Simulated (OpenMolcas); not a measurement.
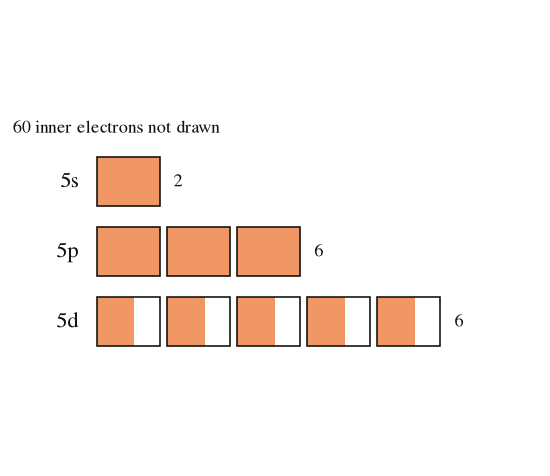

*The outer shells of the leading configuration of the lowest level: a box for each of the 2l + 1 orbitals, shaded by the share of the shell that is filled, with the electron count at the right.*

## Au⁵⁺: multiconfigurational calculation (part 1 of 2)

- system: Au⁵⁺.
- method: state-averaged CASSCF, active space 6 electrons in the shell 5d, basis ANO-R1, X2C scalar Hamiltonian, spin-orbit coupling by RASSI with atomic mean-field integrals (OpenMolcas)

Input:
```
&GATEWAY
Coord
1

Au 0.0 0.0 0.0
Basis=ANO-R1
Group=XYZ
NoMove
AngMom=0.0 0.0 0.0
AMFI
&SEWARD
&RASSCF
FileOrb=start.orb
Symmetry=1
Spin=5
nActEl=6 0 0
Inactive=15 19
Ras2=5 0
CIRoot=5 5 1
SDav=5
CIMx=300
Iter=120 100
PrWF=0.3
OrbListing=Nothing
MaxOrb=0
Atom
>>> COPY $Project.JobIph JOB001
&RASSCF
FileOrb=start.orb
Symmetry=1
Spin=3
nActEl=6 0 0
Inactive=15 19
Ras2=5 0
CIRoot=45 45 1
SDav=45
CIMx=300
Iter=120 100
PrWF=0.3
OrbListing=Nothing
MaxOrb=0
Atom
>>> COPY $Project.JobIph JOB002
&RASSCF
FileOrb=start.orb
Symmetry=1
Spin=1
nActEl=6 0 0
Inactive=15 19
Ras2=5 0
CIRoot=50 50 1
SDav=50
CIMx=300
Iter=120 100
PrWF=0.3
OrbListing=Nothing
MaxOrb=0
Atom
>>> COPY $Project.JobIph JOB003
&RASSI
NrOfJobIphs=3 5 45 50
1 2 3 4 5
1 2 3 4 5 6 7 8 9 10 11 12 13 14 15 16 17 18 19 20 21 22 23 24 25 26 27
28 29 30 31 32 33 34 35 36 37 38 39 40 41 42 43 44 45
1 2 3 4 5 6 7 8 9 10 11 12 13 14 15 16 17 18 19 20 21 22 23 24 25 26 27
28 29 30 31 32 33 34 35 36 37 38 39 40 41 42 43 44 45 46 47 48 49 50
IphNames
JOB001
JOB002
JOB003
EJob
SpinOrbit
DIPRint=1.0
SOCoupling=1000.0
Subsets=2
MEES
Property=10
'ANGMOM' 1 'ANGMOM' 2 'ANGMOM' 3 'MLTPL  1' 1 'MLTPL  1' 2 'MLTPL  1' 3
'AMFI' 1 'AMFI' 2 'AMFI' 3 'MLTPL  2' 6
SOProperty=3
'ANGMOM' 1 'ANGMOM' 2 'ANGMOM' 3
```

The file start.orb holds starting orbitals from an earlier step. A driver script formed the levels outside the program, from RASSI's spin-orbit matrix and the active-space energies, averaged over the components of each term or state.

Hardware: 1 CPU thread, shared host.

Log (extracts):
```
--- SEWARD ---
Basis set label: AU.ANO-R...7S5P4D2F.

      Electronic valence basis set:
      ------------------
      Associated Effective Charge  79.000000 au
      Associated Actual Charge     79.000000 au
      Nuclear Model: Finite nucleus - Gaussian distribution
        Gaussian exponent, Xi/bohr**(-2):  1.42230E+08

      Shell  nPrim  nBasis  Cartesian Spherical Contaminant
         s      26       7        X
         p      20       5        X
         d      15       4                 X
         f      10       2                 X
                  Relativistic X2C integrals
                  Atomic mean-field integrals
--- RASSCF ---
Wave function specifications:
      -----------------------------

      Number of closed shell electrons          68
      Number of electrons in active shells       6
      Max number of holes in RAS1 space          0
      Max nr of electrons in RAS3 space          0
      Number of inactive orbitals               34
      Number of active orbitals                  5
      Number of secondary orbitals              17
      Spin quantum number                      2.0
      State symmetry                             1
Orbital specifications:
      -----------------------

      Symmetry species                           1   2
                                                ag  au
      Frozen orbitals                            0   0
      Inactive orbitals                         15  19
      Active orbitals                            5   0
      RAS1 orbitals                              0   0
      RAS2 orbitals                              5   0
      RAS3 orbitals                              0   0
      Secondary orbitals                         7  10
      Deleted orbitals                           0   0
      Number of basis functions                 27  29
      Number of CSFs                             5
      Number of root(s) required                 5
      Iter CI   SX   CI       RASSCF       Energy    max ROT     max BLB   max BLB  Level Ln srch  Step   QN
          iter iter root      energy       change     param      element    value   shift minimum  type update
 Nr of preliminary CI iterations:   1
      Total energies have been shifted. Add               -19000.00 au
        1   1    8    0    -2.37622462    0.00E+00   1.82E-01*  17  24 1  5.79E-01*  0.00   0.00    SX    NO
        2   1    9    0    -2.98715549   -6.11E-01* -1.35E-02   15  22 1  1.64E-01*  0.00   0.00    SX    NO
        3   1    8    0    -3.00492795   -1.78E-02*  9.54E-03   14  27 2  3.68E-02*  0.00   0.00    SX    NO
        4   1    7    0    -3.00640663   -1.48E-03*  3.84E-03   15  22 1  1.53E-02*  0.00   0.00    SX    NO
        5   1    6    0    -3.00665312   -2.46E-04*  1.15E-03   14  27 2  6.24E-03*  0.00   0.71    QN   YES
        6   1    3    0    -3.00670483   -5.17E-05*  1.09E-05   12  25 2  4.77E-05   0.00   1.01    QN   YES
        7   1    3    0    -3.00670483   -3.50E-09   5.98E-07   15  22 1  6.43E-06   0.00   1.04    QN   YES
      Convergence after  7 iterations
        8   1    3    0    -3.00670483   -3.27E-11   5.98E-07    2  22 1  2.29E-06   0.00   1.04    QN   YES
      Natural orbitals and occupation numbers for root  1
      sym 1:   1.000000   1.000000   2.000000   1.000000   1.000000
      Natural orbitals and occupation numbers for root  2
      sym 1:   1.000000   2.000000   1.000000   1.000000   1.000000
      Natural orbitals and occupation numbers for root  3
      sym 1:   1.000000   1.000000   1.000000   1.000000   2.000000
::    RASSCF root number  1 Total energy: -19003.00670483
::    RASSCF root number  2 Total energy: -19003.00670483
::    RASSCF root number  3 Total energy: -19003.00670483
::    RASSCF root number  4 Total energy: -19003.00670483
::    RASSCF root number  5 Total energy: -19003.00670483
--- RASSCF ---
Wave function specifications:
      -----------------------------

      Number of closed shell electrons          68
      Number of electrons in active shells       6
      Max number of holes in RAS1 space          0
      Max nr of electrons in RAS3 space          0
      Number of inactive orbitals               34
      Number of active orbitals                  5
      Number of secondary orbitals              17
      Spin quantum number                      1.0
      State symmetry                             1
Orbital specifications:
      -----------------------

      Symmetry species                           1   2
                                                ag  au
      Frozen orbitals                            0   0
      Inactive orbitals                         15  19
      Active orbitals                            5   0
      RAS1 orbitals                              0   0
      RAS2 orbitals                              5   0
      RAS3 orbitals                              0   0
      Secondary orbitals                         7  10
      Deleted orbitals                           0   0
      Number of basis functions                 27  29
      Number of CSFs                            45
      Number of root(s) required                45
      Iter CI   SX   CI       RASSCF       Energy    max ROT     max BLB   max BLB  Level Ln srch  Step   QN
          iter iter root      energy       change     param      element    value   shift minimum  type update
 Nr of preliminary CI iterations:   1
      Total energies have been shifted. Add               -19000.00 au
        1   1    4    0    -2.86588997    0.00E+00  -5.32E-03   20  27 1 -1.27E-02*  0.00   0.00    SX    NO
        2   1    4    0    -2.86618648   -2.97E-04*  9.93E-04   15  22 1 -4.95E-03*  0.00   0.00    SX    NO
        3   1    4    0    -2.86620519   -1.87E-05*  4.55E-04   14  27 2 -1.54E-03*  0.00   0.00    SX    NO
        4   1    4    0    -2.86620824   -3.06E-06*  1.81E-04   15  22 1 -6.85E-04*  0.00   0.00    SX    NO
        5   1    4    0    -2.86620877   -5.30E-07*  5.40E-05   15  22 1  2.75E-04*  0.00   0.71    QN   YES
        6   1    2    0    -2.86620888   -1.12E-07*  1.15E-07   15  22 1 -9.89E-07   0.00   1.00    QN   YES
        7   1    2    0    -2.86620888    3.64E-12  -1.25E-08   15  22 1 -1.86E-07   0.00   0.05    QN   YES
      Convergence after  7 iterations
        8   1    2    0    -2.86620888    3.64E-12  -1.25E-08   15  22 1 -5.83E-08   0.00   0.05    QN   YES
      Natural orbitals and occupation numbers for root  1
      sym 1:   1.539539   0.901867   1.128243   1.375153   1.055197
      Natural orbitals and occupation numbers for root  2
      sym 1:   1.558985   1.309253   0.887506   1.112313   1.131943
      Natural orbitals and occupation numbers for root  3
      sym 1:   1.364902   1.503029   1.241915   0.903005   0.987150
::    RASSCF root number  1 Total energy: -19002.91337668
::    RASSCF root number  2 Total energy: -19002.91337668
::    RASSCF root number  3 Total energy: -19002.91337668
::    RASSCF root number  4 Total energy: -19002.91337668
::    RASSCF root number  5 Total energy: -19002.91337668
::    RASSCF root number  6 Total energy: -19002.91337668
::    RASSCF root number  7 Total energy: -19002.91337668
::    RASSCF root number  8 Total energy: -19002.91337668
::    RASSCF root number  9 Total energy: -19002.91337668
::    RASSCF root number 10 Total energy: -19002.91337668
::    RASSCF root number 11 Total energy: -19002.91337668
::    RASSCF root number 12 Total energy: -19002.90133175
::    RASSCF root number 13 Total energy: -19002.90133175
::    RASSCF root number 14 Total energy: -19002.90133175
::    RASSCF root number 15 Total energy: -19002.89942948
::    RASSCF root number 16 Total energy: -19002.89942948
::    RASSCF root number 17 Total energy: -19002.89942948
::    RASSCF root number 18 Total energy: -19002.89942948
::    RASSCF root number 19 Total energy: -19002.89942948
::    RASSCF root number 20 Total energy: -19002.89942948
::    RASSCF root number 21 Total energy: -19002.89942948
::    RASSCF root number 22 Total energy: -19002.89075796
::    RASSCF root number 23 Total energy: -19002.89075796
::    RASSCF root number 24 Total energy: -19002.89075796
::    RASSCF root number 25 Total energy: -19002.89075796
::    RASSCF root number 26 Total energy: -19002.89075796
::    RASSCF root number 27 Total energy: -19002.89075796
::    RASSCF root number 28 Total energy: -19002.89075796
::    RASSCF root number 29 Total energy: -19002.89075796
::    RASSCF root number 30 Total energy: -19002.89075796
--- RASSCF ---
Wave function specifications:
      -----------------------------

      Number of closed shell electrons          68
      Number of electrons in active shells       6
      Max number of holes in RAS1 space          0
      Max nr of electrons in RAS3 space          0
      Number of inactive orbitals               34
      Number of active orbitals                  5
      Number of secondary orbitals              17
      Spin quantum number                      0.0
      State symmetry                             1
Orbital specifications:
      -----------------------

      Symmetry species                           1   2
                                                ag  au
      Frozen orbitals                            0   0
      Inactive orbitals                         15  19
      Active orbitals                            5   0
      RAS1 orbitals                              0   0
      RAS2 orbitals                              5   0
      RAS3 orbitals                              0   0
      Secondary orbitals                         7  10
      Deleted orbitals                           0   0
      Number of basis functions                 27  29
      Number of CSFs                            50
      Number of root(s) required                50
      Iter CI   SX   CI       RASSCF       Energy    max ROT     max BLB   max BLB  Level Ln srch  Step   QN
          iter iter root      energy       change     param      element    value   shift minimum  type update
 Nr of preliminary CI iterations:   1
      Total energies have been shifted. Add               -19000.00 au
        1   1    3    0    -2.79612022    0.00E+00  -2.46E-03   18  25 1 -5.89E-03*  0.00   0.00    SX    NO
        2   1    4    0    -2.79619413   -7.39E-05*  4.60E-04   15  22 1 -2.48E-03*  0.00   0.00    SX    NO
        3   1    4    0    -2.79619882   -4.69E-06*  2.11E-04   15  29 2 -7.68E-04*  0.00   0.00    SX    NO
        4   1    4    0    -2.79619959   -7.68E-07*  8.43E-05   15  22 1 -3.44E-04*  0.00   0.00    SX    NO
        5   1    4    0    -2.79619972   -1.34E-07*  2.51E-05   15  22 1  1.38E-04*  0.00   0.71    QN   YES
        6   1    2    0    -2.79619975   -2.82E-08*  5.94E-08   15  22 1 -5.15E-07   0.00   1.00    QN   YES
        7   1    2    0    -2.79619975   -2.55E-11   9.05E-09   15  22 1 -9.37E-08   0.00   1.00    QN   YES
      Convergence after  7 iterations
        8   1    2    0    -2.79619975    0.00E+00   9.05E-09   18  21 2 -1.91E-09   0.00   1.00    QN   YES
      Natural orbitals and occupation numbers for root  1
      sym 1:   1.091215   1.667494   1.058323   0.804369   1.378599
      Natural orbitals and occupation numbers for root  2
      sym 1:   0.797882   1.632377   1.176785   0.946759   1.446197
      Natural orbitals and occupation numbers for root  3
      sym 1:   1.516269   1.346895   0.887003   0.860223   1.389611
::    RASSCF root number  1 Total energy: -19002.86680145
::    RASSCF root number  2 Total energy: -19002.86680145
::    RASSCF root number  3 Total energy: -19002.86680145
::    RASSCF root number  4 Total energy: -19002.86680145
::    RASSCF root number  5 Total energy: -19002.86680145
::    RASSCF root number  6 Total energy: -19002.86680145
::    RASSCF root number  7 Total energy: -19002.86680145
::    RASSCF root number  8 Total energy: -19002.86680145
::    RASSCF root number  9 Total energy: -19002.86680145
::    RASSCF root number 10 Total energy: -19002.86680145
::    RASSCF root number 11 Total energy: -19002.86680145
::    RASSCF root number 12 Total energy: -19002.86680145
::    RASSCF root number 13 Total energy: -19002.86680145
::    RASSCF root number 14 Total energy: -19002.85797273
::    RASSCF root number 15 Total energy: -19002.85797273
::    RASSCF root number 16 Total energy: -19002.85797273
::    RASSCF root number 17 Total energy: -19002.85797273
::    RASSCF root number 18 Total energy: -19002.85797273
::    RASSCF root number 19 Total energy: -19002.85797273
::    RASSCF root number 20 Total energy: -19002.85797273
::    RASSCF root number 21 Total energy: -19002.85797273
::    RASSCF root number 22 Total energy: -19002.85797273
::    RASSCF root number 23 Total energy: -19002.83418328
::    RASSCF root number 24 Total energy: -19002.82480429
::    RASSCF root number 25 Total energy: -19002.82480429
::    RASSCF root number 26 Total energy: -19002.82480429
::    RASSCF root number 27 Total energy: -19002.82480429
::    RASSCF root number 28 Total energy: -19002.82480429
::    RASSCF root number 29 Total energy: -19002.79908170
::    RASSCF root number 30 Total energy: -19002.79908170
```

(Continued in part 2.) Outcome of the run: converged.

Cost: the OpenMolcas run behind this took 23 s of wall time on one thread (processor not recorded).
